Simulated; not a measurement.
System: Ge₂W, space group I4/mmm (No. 139).

Structure:
```
Ge W
1.0
    -1.67172    1.67172    4.14395
     1.67172   -1.67172    4.14395
     1.67172    1.67172   -4.14395
Ge W
2 1
Direct
  0.33759 0.33759 0.00000
  0.66241 0.66241 0.00000
  0.00000 0.00000 0.00000
```

One of the inputs:
```
crystal:
  lattice:
    - [-1.6730223599, 1.6730223599, 4.1359669683]
    - [1.6730223599, -1.6730223599, 4.1359669683]
    - [1.6730223599, 1.6730223599, -4.1359669683]
  atoms:
    - { symbol: Ge, position: [0.337806122, 0.337806122, 0.0] }
    - { symbol: Ge, position: [0.662193878, 0.662193878, 0.0] }
    - { symbol: W, position: [0.0, 0.0, 0.0] }
basis:
  ecutwfc: 420
kpoints:
  mp_grid: { grid: [20, 20, 20] }
hamiltonian:
  xc: pbe
scf:
  occupations: { method: gaussian, width: 0.1 }
output:
  forces: true
  stress: true
  eigenvalues: true
  write_density: true
  write_potential: true
  elf: true
  volumetric_format: npy
relax:
  adjacent_minimum: "off"
  f_tol: 0.01
  max_steps: 80
  cell: { stress_tol: 0.05 }
```

Launched with:
```bash
dft run input.yaml --threads 1 --pin off --max-ram 2560MiB --backend cpu --events-out ev --progress --plain --runs-dir out
```

Method: third-order Birch-Murnaghan fit to density functional energies at scaled volumes of the given relaxed cell, shape and atoms relaxed at each volume; energies count from the fitted minimum; plane waves with PAW datasets, Γ-centred k mesh. Level: PBE, no spin polarisation.

- wave cutoff: 420 eV
- k mesh: 20×20×20
- occupations: Gaussian
- smearing width: 0.1 eV

Describe the result: the energy above the minimum against volume. The volume takes the values 14.051, 14.515, 14.978, 15.441, 15.904, 16.368 Å³/atom.

A third-order Birch–Murnaghan fit gives V0 = 15.44 Å³/atom, B0 = 172 GPa and B′ = 4.7. The energy above the minimum is 80.4 meV/atom at volume 14.051 Å³/atom and 26.8 meV/atom at 16.368 Å³/atom; the lowest computed point is at volume 15.441 Å³/atom (0.0 meV/atom). The solid is metallic at every point.

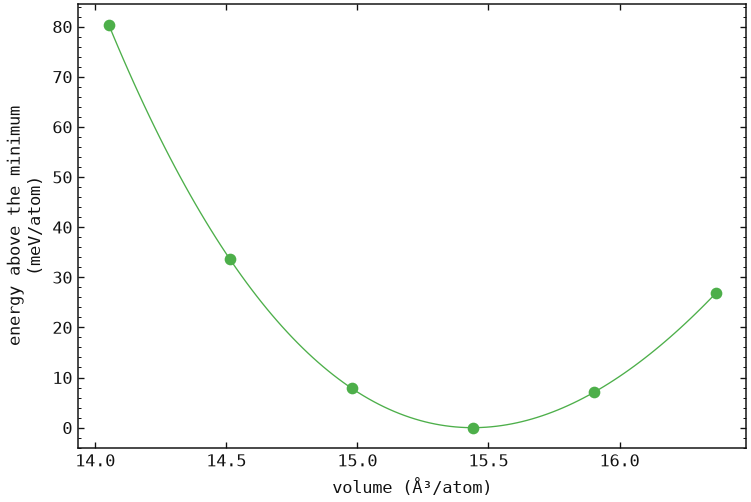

Wall times with 3 atoms in the input, where recorded: PBE fixed-volume relaxation (5 runs), 2.4 to 2.9 min each; PBE cell relaxation, 2.8 min. They ran on one thread of Arm Neoverse V2. Each time covers all that its run computed. The hosts were shared, and the program was a development build.
